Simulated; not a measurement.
# TiSi+ (doublet): correlated methods under varied settings

Aim: run TiSi+ (doublet) at one geometry under a spread of methods and options, and see what each costs and gives.

The runs use an electronic-structure code, Gaussian basis; the settings change from run to run.

15 further runs of the same task are left out: 6 for a known fault of the program, 4 that didn't finish, 5 set aside as unsound or not needed.

**1. The geometry**

The geometry is a PBE0/def2-TZVP stationary point (not a proven minimum) of the parent state, kept for this charge and spin.

2 atoms, charge 1, spin multiplicity 2.

Atoms are counted from 1 here; the program's logs count them from 0.

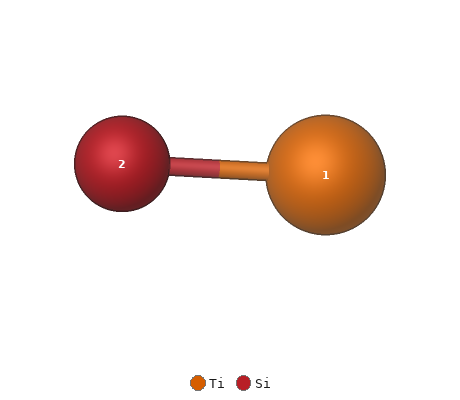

The structure; titanium orange, silicon red; atoms are numbered from 1 in the order of the file.

**2. BCCD/def2-SVP**

in.yaml

```yaml
crystal:
  periodic: [false, false, false]
  atoms:
    - {symbol: Ti, position_ang: [0.000000, 0.000000, 0.000000]}
    - {symbol: Si, position_ang: [0.000000, 0.000000, 2.187442]}
basis:
  gaussian: {orbitals: def2-SVP}
total_charge: 1
magnetization: {spin_polarized: false, initial_magnetization: 1}
hamiltonian: {xc: {name: B3LYP}}
correlation: {method: bccd, electrons: outside_noble_gas}
accuracy: high
```

Launch:

```sh
dft run in.yaml --threads 1 --pin off --events-out ev --progress --plain --max-ram 2393MiB
```

Output, cut to the lines that bear on the results:

```text
Functional definition: B3LYP
  name "B3LYP"
  cite "Stephens, Devlin, Chabalowski & Frisch, J. Phys. Chem. 98, 11623 (1994) doi:10.1021/j100096a001"
  cite "Becke, Phys. Rev. A 38, 3098 (1988) doi:10.1103/PhysRevA.38.3098"
  cite "Lee, Yang & Parr, Phys. Rev. B 37, 785 (1988) doi:10.1103/PhysRevB.37.785"
  cite "Vosko, Wilk & Nusair, Can. J. Phys. 58, 1200 (1980) doi:10.1139/p80-159"
[...]
937 factors; integrals over basis functions are off by at most 3.1e-9 eV
[...]
mean field -30976.35071716 eV, -1138.3598923311 hartree, gradient 6.2e-8 eV, S^2 0.750000; 8 other end points of the search recorded, 0 dependent functions left out
[...]
unrestricted determinant -30933.61392216 eV, -1136.7893440827 hartree, S^2 2.4930
14 core orbitals not correlated: weight in the atoms' cores, before any rotation towards them, 0.998 or more for the frozen orbitals, at most 0.001 for the correlated occupied ones
reference -30931.04204303 eV, -1136.6948292681 hartree; 4, 3 occupied and 31, 32 virtual orbitals, 937 factors
second order -7.01553426 eV of doubles, -0.41358945 eV of singles
cycle   1  -5.19999703 eV  change     2.2e0 eV  update   2.6e-1
[...]
cycle  44  -6.37177249 eV  change   2.2e-10 eV  update  5.4e-10
WARN: the results are in doubt because among natural orbitals full CI differs from the method by -0.289 eV
Total energy: -30937.41381552 eV, -1136.9289875882 hartree
In doubt: among natural orbitals full CI differs from the method by -0.289 eV
```

Wall time 25 s (1 thread of Arm Neoverse V1, shared host).

From the report: correlation -6.3718 eV; largest double amplitude 0.16. Mind the lines of doubt at the end of the log.

**3. BCCD(T) on ROHF/def2-SVP**

Edit in.yaml of step 2 so:

```diff
@@ -9,4 +9,2 @@
 magnetization: {spin_polarized: false, initial_magnetization: 1}
-hamiltonian: {xc: {name: B3LYP}}
-correlation: {method: bccd, electrons: outside_noble_gas}
-accuracy: high
+correlation: {method: bccd_t, electrons: outside_noble_gas}
```

Launched as before.

Output, cut to the lines that bear on the results:

```text
Functional definition: HF
  name "HF"
  cite "Fock, Z. Phys. 61, 126 (1930) doi:10.1007/BF01340294"
  parent pbe
[...]
516 factors; integrals over basis functions are off by at most 8.2e-4 eV
[...]
mean field -30932.01294643 eV, -1136.7305093099 hartree, gradient 1.6e-6 eV, S^2 0.750000; 44 other end points of the search recorded, 0 dependent functions left out
[...]
determinant -30932.01294643 eV, -1136.7305093099 hartree, with singles and doubles -30936.94361743 eV, -1136.9117081271 hartree
determinant -30932.00260774 eV, -1136.7301293702 hartree, with singles and doubles -30936.96497600 eV, -1136.9124930399 hartree
determinant -30931.99981447 eV, -1136.7300267192 hartree, with singles and doubles -30936.97724046 eV, -1136.9129437505 hartree
determinant -30931.91910916 eV, -1136.7270608539 hartree, with singles and doubles -30936.65584852 eV, -1136.9011328145 hartree
[...]
determinant -30931.70718661 eV, -1136.7192728437 hartree, with singles and doubles -30937.55340736 eV, -1136.9341174936 hartree
determinant -30930.93555265 eV, -1136.6909158189 hartree, with singles and doubles -30937.30893739 eV, -1136.9251333879 hartree
[...]
unrestricted determinant -30934.57849926 eV, -1136.8247916373 hartree, S^2 2.5137
14 core orbitals not correlated: weight in the atoms' cores, before any rotation towards them, 0.999 or more for the frozen orbitals, at most 0.001 for the correlated occupied ones
reference -30931.70718661 eV, -1136.7192728437 hartree; 4, 3 occupied and 31, 32 virtual orbitals, 516 factors
second order -5.54668748 eV of doubles, -0.05953516 eV of singles
cycle   1  -5.50084348 eV  change    3.5e-1 eV  update   6.3e-2
[...]
cycle  23  -5.77824540 eV  change   -1.6e-6 eV  update   4.4e-6
perturbative correction -0.56410406 eV, -0.0207304418 hartree
WARN: the results are in doubt because among natural orbitals full CI differs from the method by -0.177 eV
Total energy: -30938.04953607 eV, -1136.9523498874 hartree
In doubt: among natural orbitals full CI differs from the method by -0.177 eV
```

It took 49 s on 1 thread of Arm Neoverse V1, shared host.

From the report: correlation -6.3423 eV; largest double amplitude 0.16. The program marks this result as in doubt; its last lines say why.

**4. CISD/cc-pVDZ**

in.yaml

```yaml
crystal:
  periodic: [false, false, false]
  atoms:
    - {symbol: Ti, position_ang: [0.000000, 0.000000, 0.000000]}
    - {symbol: Si, position_ang: [0.000000, 0.000000, 2.187442]}
basis:
  gaussian: {orbitals: cc-pVDZ}
total_charge: 1
magnetization: {spin_polarized: false, initial_magnetization: 1}
correlation: {active_space: {ras: {orbitals: [3, 1, 43], electrons: 7, max_holes: 2, max_particles: 2}, fixed_orbitals: true}}
accuracy: high
output: {forces: true}
```

Same command.

Output, cut to the lines that bear on the results:

```text
Functional definition: HF
  name "HF"
  cite "Fock, Z. Phys. 61, 126 (1930) doi:10.1007/BF01340294"
  parent pbe
[...]
1208 factors; integrals over basis functions are off by at most 3.4e-9 eV
[...]
mean field -30938.01034881 eV, -1136.9509097821 hartree, gradient 2.7e-8 eV, S^2 0.750000; 27 other end points of the search recorded, 0 dependent functions left out
reference -30938.01034881 eV, -1136.9509097821 hartree; 18, 17 occupied and 43, 44 virtual orbitals, 1208 factors
state -30942.64169709 eV, -1137.1211086924 hartree
[...]
Total energy: -30942.64169709 eV, -1137.1211086924 hartree
Atom 0 at     0.000000     0.000000     0.000000 Å, force     0.000000    -0.000000    -3.328871 eV/Å
Atom 1 at     0.000000     0.000000     2.187442 Å, force    -0.000000     0.000000     3.328871 eV/Å
Dipole moment:     0.000000    -0.014517    -1.013050 e Å
```

Wall time 27 s (1 thread of Arm Neoverse V1, shared host); peak memory 0.29 GiB.

From the report: 22,581 determinants.

**5. MP2 on UHF/def2-SVP**

in.yaml

```yaml
crystal:
  periodic: [false, false, false]
  atoms:
    - {symbol: Ti, position_ang: [0.000000, 0.000000, 0.000000]}
    - {symbol: Si, position_ang: [0.000000, 0.000000, 2.187442]}
basis:
  gaussian: {orbitals: def2-SVP}
total_charge: 1
magnetization: {spin_polarized: true, initial_magnetization: 1}
correlation: {method: mp2, electrons: valence}
accuracy: high
```

Same command.

Output, cut to the lines that bear on the results:

```text
Functional definition: HF
  name "HF"
  cite "Fock, Z. Phys. 61, 126 (1930) doi:10.1007/BF01340294"
  parent pbe
[...]
937 factors; integrals over basis functions are off by at most 3.1e-9 eV
[...]
mean field -30934.57852306 eV, -1136.8247925121 hartree, gradient 5.2e-8 eV, S^2 2.513655; 53 other end points of the search recorded, 0 dependent functions left out
10 core orbitals not correlated: weight in the atoms' cores, before any rotation towards them, 1.000 or more for the frozen orbitals, at most 0.000 for the correlated occupied ones
reference -30934.57852306 eV, -1136.8247925121 hartree; 8, 7 occupied and 31, 32 virtual orbitals, 937 factors
second order -5.90242724 eV of doubles, -0.00000000 eV of singles
Total energy: -30940.48095030 eV, -1137.0417027123 hartree
```

It took 34 s on 1 thread of Arm Neoverse V1, shared host.

From the report: ⟨S²⟩ of the determinant 2.514 (pure doublet: 0.75). The determinant is far from a pure spin state, so its energy mixes those of several spin states (harmless only where they are near-degenerate, as at dissociation).

**6. The runs in one table**

 † marks a result that the program doubts.

```
                              level         correlated  functions  energy (eV)  time
BCCD/def2-SVP (on B3LYP orbitals) †  outside noble gas         49  -30937.4138  25 s
         BCCD(T) on ROHF/def2-SVP †  outside noble gas         49  -30938.0495  49 s
                       CISD/cc-pVDZ  outside noble gas         61  -30942.6417  27 s
                MP2 on UHF/def2-SVP            valence         49  -30940.4810  34 s
```

**7. What came out**

| quantity | value |
| --- | --- |
| runs | 4 |
| quickest | BCCD/def2-SVP (on B3LYP orbitals) †, 25 s |
| slowest | BCCD(T) on ROHF/def2-SVP †, 49 s |

Total energies in different bases, with other cores or another treatment of relativity can't be set against each other. The times lie within a factor of two.
